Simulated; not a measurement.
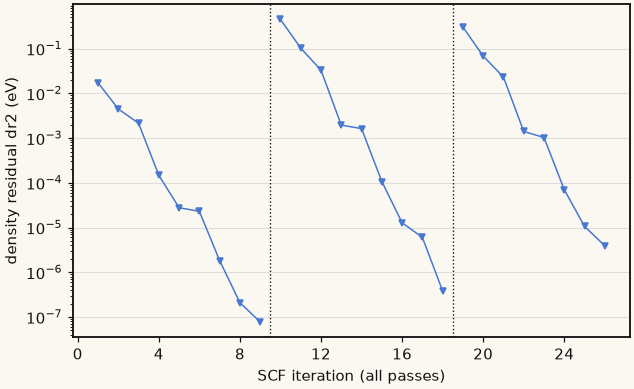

The plot shows the SCF iterations of a calculation: density residual dr2. Each stretch between dotted lines is the SCF of one geometry step of a relaxation. The starting density is a sum of atomic densities corrected by a trained network.

The run: ZrPbSeO$_{2}$ (P1, 10 atoms in the cell), by the program, DFT PBE, scalar-relativistic, plane waves, PAW; cutoff 420 eV, 8×8×8 k-mesh, Gaussian smearing of 0.1 eV.

Question: Did the calculation converge?

Answer: It was still iterating, at step 26, when the time limit ended it. There are 3 passes, of 9, 9 and 8 iterations. In pass 3, the residual is still falling at the last step (down to 4 × 10⁻⁶).

The PBE cell relaxation behind this was stopped at its time limit after 8.2 min of wall time on 2 threads of Arm Neoverse V2. Shared host; development build.
